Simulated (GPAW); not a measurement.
# Near-edge structure at the P K edge of CaNi2P2 (I4/mmm), part 2 of 3

What does one-electron theory with a core hole give for the P K edge of CaNi2P2 (I4/mmm)?

GPAW 26.7.0; X-ray absorption from dipole matrix elements to empty bands, plane-wave PAW LDA.

So far. Step 2 (Ground state of the crystal): The mesh shows no gap, so the system is treated as a metal and the core electron is put at the Fermi level (neutral cell).

### 4. Spectrum with XCH, P atom 4

The holes are 7.7 Å apart. In GPAW the data set carries the hole's charge, so charge=0 means a charged cell and charge=-1 a neutral one. The excited electron is kept in the cell, where it fills the lowest empty states and screens the hole. After the field has converged, empty bands are computed with the density fixed and the dipole matrix elements are summed.

The absorber has 4 Ni at 2.27 Å and 1 P at 2.32 Å (5-fold, site symmetry 4mm).

xas.py reads:

```python
import numpy as np
from ase import Atoms
from ase.parallel import parprint, paropen
from gpaw import GPAW, PW, FermiDirac, Mixer, MixerDif, setup_paths
from gpaw.test import gen
setup_paths.insert(0, '.')
gen('P', name='fch1s', xcname='LDA', corehole=(1, 0, 1), write_xml=True)
from gpaw.mpi import world
world.barrier()

atoms = Atoms('Ni10Ca5P10',
    cell=[[-1.94465983, -5.8339795, -4.65563127],
     [1.94465983, 5.8339795, -4.65563127],
     [5.8339795, -1.94465983, 4.65563127]],
    scaled_positions=[[0.85, 0.95, 0.3],
     [0.65, 0.55, 0.7],
     [0.25, 0.75, 0.5],
     [0.45, 0.15, 0.1],
     [0.05, 0.35, 0.9],
     [0.55, 0.85, 0.9],
     [0.35, 0.45, 0.3],
     [0.95, 0.65, 0.1],
     [0.15, 0.05, 0.7],
     [0.75, 0.25, 0.5],
     [0, 0, 0],
     [0.8, 0.6, 0.4],
     [0.4, 0.8, 0.2],
     [0.6, 0.2, 0.8],
     [0.2, 0.4, 0.6],
     [0.62438853, 0.62438853, 0],
     [0.42438853, 0.22438853, 0.4],
     [0.02438853, 0.42438853, 0.2],
     [0.22438853, 0.82438853, 0.8],
     [0.82438853, 0.02438853, 0.6],
     [0.37561147, 0.37561147, 0],
     [0.17561147, 0.97561147, 0.4],
     [0.77561147, 0.17561147, 0.2],
     [0.97561147, 0.57561147, 0.8],
     [0.57561147, 0.77561147, 0.6]],
    magmoms=[2.0, 2.0, 2.0, 2.0, 2.0, 2.0, 2.0, 2.0, 2.0, 2.0, 0.0, 0.0, 0.0, 0.0, 0.0, 0.0, 0.0, 0.0, 0.0, 0.0, 0.0, 0.0, 0.0, 0.0, 0.0],
    pbc=True)
atoms.calc = calc = GPAW(legacy_gpaw=True, mode=PW(430), xc='LDA', setups={15: 'fch1s'},
    kpts={'size': (3, 3, 3), 'gamma': True}, occupations=FermiDirac(0.1),
    charge=-1, mixer=MixerDif(0.05, 8, 50), maxiter=150,
    convergence={'density': 0.0001}, txt='scf.txt')
energy = atoms.get_potential_energy() + calc.get_reference_energy()
ef = calc.get_fermi_level()
out = dict(energy=energy, fermi=ef, forces=atoms.get_forces().tolist(), magmoms=atoms.get_magnetic_moments().tolist())
parprint(f'all-electron energy {energy:.4f} eV, Fermi level {ef:.4f} eV')
ev = np.array([[calc.get_eigenvalues(k, s) for k in range(len(calc.get_ibz_k_points()))] for s in range(calc.get_number_of_spins())])
out['homo'], out['lumo'], out['counts'] = ev[ev < ef].max(), ev[ev > ef].min(), sorted(set((ev < ef).sum((0, 2)).tolist()))
out['filled'] = (ev[:, 0] < ef).sum(1).tolist()

from ase.units import Ha
from gpaw.xas import dipole_matrix_elements
nb = int(calc.get_number_of_electrons() / 2) + 262
top, nb = nb, nb + 8 + nb // 12
nscf = calc.fixed_density(kpts={'size': (4, 4, 4), 'gamma': True}, nbands=nb,
    convergence={'bands': top, 'eigenstates': 1e-5}, maxiter=60, txt='nscf.txt')
cell = atoms.cell.array
ops = [cell.T @ U.T @ np.linalg.inv(cell.T) for U in nscf.wfs.kd.symmetry.op_scc]
E = np.arange(-6, 34, 0.1)
fwhm = np.interp(E, [4, 25], [0.9, 3.5])
Y, X, zero, highest = 0, 0, 1e9, 1e9
for spin in range(nscf.get_number_of_spins()):
    wfs = nscf.wfs
    A = dipole_matrix_elements(wfs.setups[15])
    eps = np.zeros((wfs.kd.nibzkpts, nb))
    d = np.zeros((3, A.shape[1], wfs.kd.nibzkpts, nb), complex)
    for kpt in wfs.kpt_u:
        if kpt.s == spin and 15 in kpt.P_ani:
            eps[kpt.k] = kpt.eps_n * Ha
            d[:, :, kpt.k] = (kpt.weight * wfs.nspins / 2) ** 0.5 * np.inner(A, kpt.P_ani[15])
    world.sum(eps)
    world.sum(d)
    T = np.einsum('amkn,bmkn->abkn', d, d.conj()).real
    T = sum(np.einsum('ai,ijkn,bj->abkn', R, T, R) for R in ops) / len(ops)
    empty = eps > ef
    zero, highest = min(zero, eps[empty].min()), min(highest, eps[:, top - 1].min())
    lines = [(eps, T, empty)] if spin == 0 else lines + [(eps, T, empty)]
for eps, T, empty in lines:
    f = np.einsum('aakn->akn', T).reshape(3, -1)
    x = eps.ravel() - zero
    w = np.interp(x, E, fwhm) / 2.35482
    g = np.exp(-0.5 * ((E[:, None] - x) / w) ** 2) / (w * (2 * np.pi) ** 0.5)
    Y = Y + (f * empty.ravel()) @ g.T
    X = X + (f * ~empty.ravel()) @ g.T
out.update(E=E.round(2).tolist(), xas=Y.tolist(), xes=X.tolist(), zero=zero, valid=highest - zero, nk=len(eps), nb=nb)
for i in range(0, len(E), 10):
    parprint(f'{E[i]:7.2f}', *(f'{v:10.3e}' for v in Y[:, i]))
import json
with paropen('out.json', 'w') as f:
    json.dump(out, f)
```

On the command line:

```
> OMP_NUM_THREADS=1 mpirun -n 4 gpaw python xas.py
```

Numbers of over 12 decimals in the logs are rounded to 6 here.

Output:

```text
Input parameters:
  charge: -1
  convergence: {density: 0.0001}
  kpts: {gamma: True,
         size: (3, 3, 3)}
  maxiter: 150
  mixer: {backend: pulay,
          beta: 0.05,
          method: difference,
          nmaxold: 8,
          weight: 50}
  mode: {ecut: 430.0,
         name: pw}
  occupations: {fixmagmom: False,
                name: fermi-dirac,
                width: 0.1}
  setups: {15: fch1s}

Initialize ...

[... PAW data sets ...]

Reference energy: -595906.519896  # eV

Spin-polarized calculation.
Initial magnetic moment: 20.000000

[... convergence settings ...]
Symmetries present (total): 4
  [... symmetry matrices ...]

27 k-points: 3 x 3 x 3 Monkhorst-Pack grid
6 k-points in the irreducible part of the Brillouin zone
       k-points in crystal coordinates                weights
   0:     0.00000000    0.00000000    0.00000000          1/27
   1:     0.33333333   -0.33333333    0.00000000          4/27
   2:     0.33333333   -0.33333333    0.33333333          4/27
   3:     0.33333333    0.00000000    0.00000000          8/27
   4:     0.33333333    0.33333333   -0.33333333          2/27
   5:     0.33333333    0.33333333    0.33333333          8/27

Wave functions: Plane wave expansion
  Cutoff energy: 430.000 eV
  Number of coefficients (min, max): 7107, 7171
  Pulay-stress correction: 0.000000 eV/Ang^3 (de/decut=0.000000)
  Using FFTW library
  Wavefunction extrapolation:
    Improved wavefunction reuse through dual PAW basis

Occupation numbers: Fermi-Dirac:
  width: 0.1000  # eV

Eigensolver
   Davidson(niter=2)

Densities:
  Coarse grid: 40*40*40 grid
  Fine grid: 80*80*80 grid
  Total Charge: 0.000000

Density mixing:
  Method: difference
  Backend: pulay
  Linear mixing parameter: 0.05
  old densities: 8
  Width of damping distribution: 1.1
  Damping of long wavelength oscillations: 50

[... Hamiltonian set-up ...]
Number of atoms: 25
Number of atomic orbitals: 185
Number of bands in calculation: 173
Number of valence electrons: 261
Bands to converge: occupied

... initialized

Initializing position-dependent things.

Density initialized from atomic densities
Creating initial wave functions:
  173 bands from LCAO basis set

                         Ni
                   Ni

          Ca    P   Ca    P
                     Ni
              PNi Ca  P  Ni

         Ni P   Ca Ni
             Ni
        P     Ca  P
          P
               Ni
         Ni

Atomic positions and initial magnetic moments

Positions:
   0 Ni     1.944660    0.000000   -6.983447    ( 0.0000,  0.0000,  2.0000)
   1 Ni     3.889320   -1.944660   -2.327816    ( 0.0000,  0.0000,  2.0000)
   2 Ni     3.889320    1.944660   -2.327816    ( 0.0000,  0.0000,  2.0000)
   3 Ni     0.000000   -1.944660   -2.327816    ( 0.0000,  0.0000,  2.0000)
   4 Ni     5.833979    0.000000    2.327816    ( 0.0000,  0.0000,  2.0000)
   5 Ni     5.833979    0.000000   -2.327816    ( 0.0000,  0.0000,  2.0000)
   6 Ni     1.944660    0.000000   -2.327816    ( 0.0000,  0.0000,  2.0000)
[...]
22 P      0.000000   -3.889320   -3.497417    ( 0.0000,  0.0000,  0.0000)
  23 P      3.889320   -3.889320   -3.497417    ( 0.0000,  0.0000,  0.0000)
  24 P      3.889320    0.000000   -3.497417    ( 0.0000,  0.0000,  0.0000)

Unit cell:
           periodic     x           y           z      points  spacing
  1. axis:    yes   -1.944660   -5.833979   -4.655631    40     0.1589
  2. axis:    yes    1.944660    5.833979   -4.655631    40     0.1589
  3. axis:    yes    5.833979   -1.944660    4.655631    40     0.1537

  Lengths:   7.713101   7.713101   7.713101
  Angles:  111.366574 111.366574 105.743598

Effective grid spacing dv^(1/3) = 0.1765

iter:   1  -206.890937                   +20.0685
iter:   2  -208.510582   -0.15  -1.33    +8.8318
iter:   3  -207.567294   -0.59  -1.41    +1.4657
[...]
1 Ni ( 0.000000,  0.000000, -0.003865)
   2 Ni ( 0.000000,  0.000000,  0.000135)
   3 Ni ( 0.000000,  0.000000,  0.001193)
   4 Ni ( 0.000000,  0.000000,  0.001193)
   5 Ni ( 0.000000,  0.000000, -0.003865)
   6 Ni ( 0.000000,  0.000000,  0.001193)
   7 Ni ( 0.000000,  0.000000, -0.003865)
   8 Ni ( 0.000000,  0.000000,  0.001193)
   9 Ni ( 0.000000,  0.000000,  0.000135)
  10 Ca ( 0.000000,  0.000000,  0.000077)
  11 Ca ( 0.000000,  0.000000,  0.000597)
  12 Ca ( 0.000000,  0.000000,  0.000597)
  13 Ca ( 0.000000,  0.000000,  0.000597)
  14 Ca ( 0.000000,  0.000000,  0.000597)
  15 P  ( 0.000000,  0.000000, -0.052504)
  16 P  ( 0.000000,  0.000000,  0.000151)
  17 P  ( 0.000000,  0.000000,  0.000151)
  18 P  ( 0.000000,  0.000000,  0.000151)
  19 P  ( 0.000000,  0.000000,  0.000151)
  20 P  ( 0.000000,  0.000000,  0.000863)
  21 P  ( 0.000000,  0.000000, -0.000111)
  22 P  ( 0.000000,  0.000000, -0.000111)
  23 P  ( 0.000000,  0.000000, -0.000111)
  24 P  ( 0.000000,  0.000000, -0.000111)

Energy contributions relative to reference atoms: (reference = -595906.519896)

Kinetic:       +152.202178
Potential:      -99.315613
External:        +0.000000
XC:            -255.554340
Entropy (-ST):   -0.369125
Local:           -3.243473
SIC:             +0.000000
--------------------------
Free energy:   -206.280373
Extrapolated:  -206.095811

Spin contamination: 1.128161 electrons
Showing only first 2 kpts
                      Up                     Down
 Kpt  Band  Eigenvalues  Occupancy  Eigenvalues  Occupancy
  0   128      8.37552    0.99141      8.37518    0.99144
  0   129      9.01524    0.16134      8.99899    0.18457
  0   130      9.01524    0.16134      8.99899    0.18457
  0   131      9.08890    0.08434      9.07931    0.09204

  1   128      8.44741    0.98254      8.44351    0.98319
  1   129      8.71236    0.79909      8.69499    0.82553
  1   130      8.80307    0.61620      8.79299    0.63975
  1   131      8.88836    0.40626      8.88673    0.41020

Fermi level: 8.85042

No gap
No difference between direct/indirect transitions

Forces in eV/Ang:
  0 Ni    0.17492   -0.01324   -0.14219
  1 Ni   -0.17492    0.01324   -0.14219
  2 Ni    0.00000    0.00000   -0.00662
  3 Ni    0.00798    0.01527   -0.07277
  4 Ni   -0.00798   -0.01527   -0.07277
  5 Ni    0.01324    0.17492   -0.14219
  6 Ni   -0.01527    0.00798   -0.07277
[...]
22 P     0.00241   -0.01466    0.19465
 23 P    -0.00241    0.01466    0.19465
 24 P     0.01466    0.00241    0.19465
Scalar-relativistic atomic LDA calculation for P (Phosphorus, Z=15)
Core hole in 1s state (1s occupation: 1.0)
450 radial gridpoints.
|------------------------------------------------|
|------------------------------------------------|
[... the atom generator's iteration count ...]

Energy contributions:
-------------------------
Kinetic:     +261.768075
XC:           -17.966184
Potential:   -505.274962
-------------------------
Total:       -261.473071

state      eigenvalue         ekin         rmax
-----------------------------------------------
1s^1.0 :   -82.316117   109.824186        0.067
2s^2.0 :    -7.841975    17.549438        0.402
2p^6.0 :    -6.203561    17.373857        0.327
3s^2.0 :    -0.984498     2.880452        1.418
3p^3.0 :    -0.625684     2.280322        1.541
-----------------------------------------------
(units: Bohr and Hartree)

Generating PAW setup
Kinetic energy of the core from tauc = 249.749155
Cutoffs:
rc(s)=1.800
rc(p)=1.800
rc(d)=1.800
rc(vbar)=1.620
rc(comp)=1.800
rc(nct)=1.800

Kinetic energy of the core states: 249.166204
Charge: 1.0
Core electrons: 9.0
Valence electrons: 5.0
Pseudo-core charge: 0.082129
Shape function alpha=3.086
Pseudo-electron charge 5.474914
state    eigenvalue         norm
--------------------------------
3s(2) :    -0.984498     1.193424
*s    :     0.015502
3p(3) :    -0.625684     1.001979
*p    :     0.374316
*d    :     0.000000
--------------------------------

Diagonalizing with gridspacing h=0.050

state   all-electron     PAW
-------------------------------
3s:      -0.984498    -0.984928
3p:      -0.625684    -0.626173
*d:                   -0.152187
*f:                   -0.017358
-------------------------------
all-electron energy -596112.6157 eV, Fermi level 8.8504 eV
  -6.00  8.148e-61  8.148e-61  4.850e-61
  -5.00  2.146e-44  2.146e-44  1.325e-44
  -4.00  6.249e-31  6.249e-31  4.079e-31
  -3.00  2.049e-20  2.049e-20  1.435e-20
  -2.00  7.890e-13  7.890e-13  5.887e-13
  -1.00  4.022e-08  4.022e-08  2.971e-08
  -0.00  4.258e-06  4.258e-06  3.139e-06
[...]
31.00  4.746e-06  4.746e-06  4.077e-06
  32.00  4.732e-06  4.732e-06  4.898e-06
  33.00  5.181e-06  5.181e-06  6.030e-06
[key lines of the parts left out:]
Converged after 21 iterations.
Dipole moment: (0.000000, -0.000000, -0.039493) |e|*Ang
```

It took 24 min on 4 MPI ranks of Arm Neoverse V1, shared host; peak memory 1.4 GiB.

The P K spectrum, P atom 4, excited-electron core hole (neutral cell) (energy from the lowest empty level; intensity scaled to a mean of 1 over the first 20 eV; polarised curves are means over the symmetry-equivalent atoms):

```csv
E (eV),isotropic,ε ⊥ c,ε ∥ c
-2.0,0.00,0.00,0.00
-0.5,0.09,0.10,0.07
1.0,1.40,0.83,2.54
2.5,0.96,0.53,1.83
4.0,1.64,1.46,1.98
5.5,1.19,1.38,0.80
7.0,1.19,1.30,0.95
8.5,1.28,1.47,0.90
10.0,0.86,0.97,0.64
11.5,0.64,0.69,0.55
13.0,0.80,0.72,0.96
14.5,0.81,0.61,1.19
16.0,0.80,0.71,0.98
17.5,0.87,0.88,0.84
19.0,0.87,0.86,0.90
20.5,0.78,0.74,0.87
22.0,0.73,0.71,0.76
23.5,0.72,0.76,0.62
25.0,0.72,0.82,0.52
26.5,0.73,0.84,0.49
28.0,0.69,0.79,0.49
29.5,0.60,0.67,0.47
31.0,0.55,0.58,0.50
```

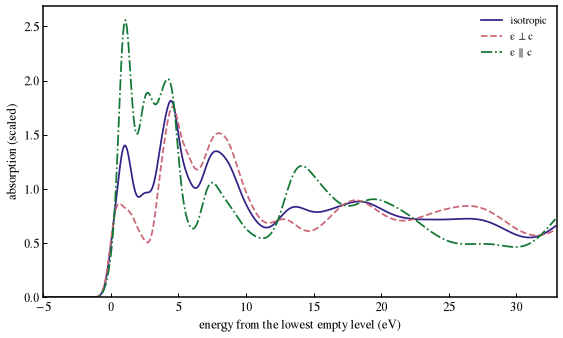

The P K edge, P atom 4, excited-electron core hole (neutral cell): main maxima at 1.0, 4.5 and 7.8 eV.

Main maxima below 24 eV (height): 1.0 eV (1.40), 4.5 eV (1.81), 7.8 eV (1.35), 13.7 eV (0.84) and 18.4 eV (0.88). A K edge sees empty p states on the absorber.

The total-energy difference is 2131.46 eV. The functional leaves an error in such absolute values: in the free atom LDA prices this hole 8.5 eV below PBE (computed apart), and PBE is itself good to a few eV.

### 5. Cell without a hole, the energy reference

The cell and mesh change for the next run, so it gets a reference energy of its own.

scf.py reads:

```python
import numpy as np
from ase import Atoms
from ase.parallel import parprint, paropen
from gpaw import GPAW, PW, FermiDirac, Mixer, MixerDif, setup_paths
from gpaw.test import gen
setup_paths.insert(0, '.')
gen('P', name='nch1s', xcname='LDA', corehole=(1, 0, 0), write_xml=True)
from gpaw.mpi import world
world.barrier()

atoms = Atoms('Ni2CaP2',
    cell=[[0, -3.88931967, 0],
     [-3.88931967, 0, 0],
     [1.94465983, -1.94465983, -4.65563127]],
    scaled_positions=[[0.25, 0.25, 0.5],
     [0.75, 0.75, 0.5],
     [0, 0, 0],
     [0.37561147, 0.62438853, 0.24877706],
     [0.62438853, 0.37561147, 0.75122294]],
    magmoms=[2.0, 2.0, 0.0, 0.0, 0.0],
    pbc=True)
atoms.calc = calc = GPAW(legacy_gpaw=True, mode=PW(430), xc='LDA', setups={3: 'nch1s'},
    kpts={'size': (5, 5, 5), 'gamma': True}, occupations=FermiDirac(0.1),
    charge=0, mixer=MixerDif(0.05, 8, 50), maxiter=150,
    convergence={'density': 0.0001}, txt='scf.txt')
energy = atoms.get_potential_energy() + calc.get_reference_energy()
ef = calc.get_fermi_level()
out = dict(energy=energy, fermi=ef, forces=atoms.get_forces().tolist(), magmoms=atoms.get_magnetic_moments().tolist())
parprint(f'all-electron energy {energy:.4f} eV, Fermi level {ef:.4f} eV')
ev = np.array([[calc.get_eigenvalues(k, s) for k in range(len(calc.get_ibz_k_points()))] for s in range(calc.get_number_of_spins())])
out['homo'], out['lumo'], out['counts'] = ev[ev < ef].max(), ev[ev > ef].min(), sorted(set((ev < ef).sum((0, 2)).tolist()))
out['filled'] = (ev[:, 0] < ef).sum(1).tolist()
import json
with paropen('out.json', 'w') as f:
    json.dump(out, f)
```

On the command line:

```
> OMP_NUM_THREADS=1 mpirun -n 4 gpaw python scf.py
```

Output:

```text
Input parameters:
  convergence: {density: 0.0001}
  kpts: {gamma: True,
         size: (5, 5, 5)}
  maxiter: 150
  mixer: {backend: pulay,
          beta: 0.05,
          method: difference,
          nmaxold: 8,
          weight: 50}
  mode: {ecut: 430.0,
         name: pw}
  occupations: {fixmagmom: False,
                name: fermi-dirac,
                width: 0.1}
  setups: {3: nch1s}

Initialize ...

[...]
3s(2) :    -0.515028     1.126397
*s    :     0.484972
3p(3) :    -0.205646     1.006802
*p    :     0.794354
*d    :     0.000000
--------------------------------

Diagonalizing with gridspacing h=0.050

state   all-electron     PAW
-------------------------------
3s:      -0.515028    -0.515337
3p:      -0.205646    -0.205904
*d:                    0.038554
*f:                    0.072541
-------------------------------
all-electron energy -119648.8060 eV, Fermi level 8.7757 eV
[key lines of the parts left out:]
Converged after 20 iterations.
Dipole moment: (0.000000, -0.000000, -0.000000) |e|*Ang
Free energy:    -36.027142
Fermi level: 8.77573
```

Run time: 31 s. Hardware: 4 MPI ranks; peak memory 0.26 GiB; 2.1 min of CPU time.

(Continued in part 3 of 3.)

[Banner, clock and machine lines of the logs are left out without a mark of their own.]

[Logs are printed without paths, hosts, clocks, repeated set-up lines and the standing remarks that a program may print on its own settings, such as how far it seeks lower states.]

[Hosts, paths, dates, database ids (printed as entryN), source tags and the programs' standing remarks are cut or masked in the printed files.]

[Lists of maxima count a maximum above −3 eV only where it reaches 4 % of the highest in the window and stands out from its surroundings by 2 % of it (1.5 % where it reaches 55 %); shoulders and weaker maxima are passed over, and of the rest the first, up to two pre-edge ones and the few strongest are named.]
